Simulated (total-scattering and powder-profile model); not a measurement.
# BaTiB₂O₆: the same powder, randomly packed and textured

BaTiB₂O₆ in the trigonal space group R3̄; a = 5.021 Å and c = 16.384 Å. The lines were simulated for Cu Kα₁ and Kα₂ radiation, once for crystallites that point in all directions alike and once for a sample with a preferred orientation. Lines that stand closer than their width are drawn as one, and each pattern is scaled to its own strongest.

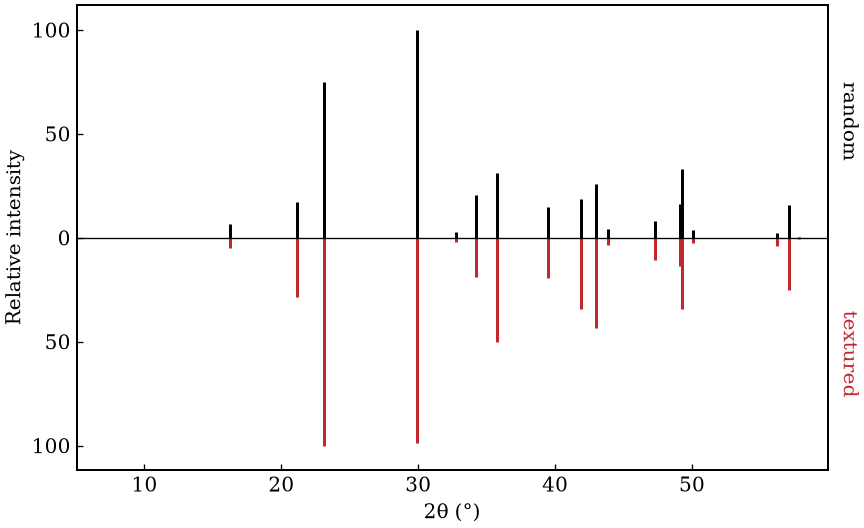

(012) at 23.1° changes most, from 75 % to 100 % of the strongest peak. The texture follows the March–Dollase function with parameter 0.7, under 1: crystallites lie mostly with (010) planes (on hexagonal axes) parallel to the sample's surface, as plates do, and reflections of planes near to them gain. All lines stay in place. Only the intensities mislead, for instance when they are used to find atomic positions or phase fractions.
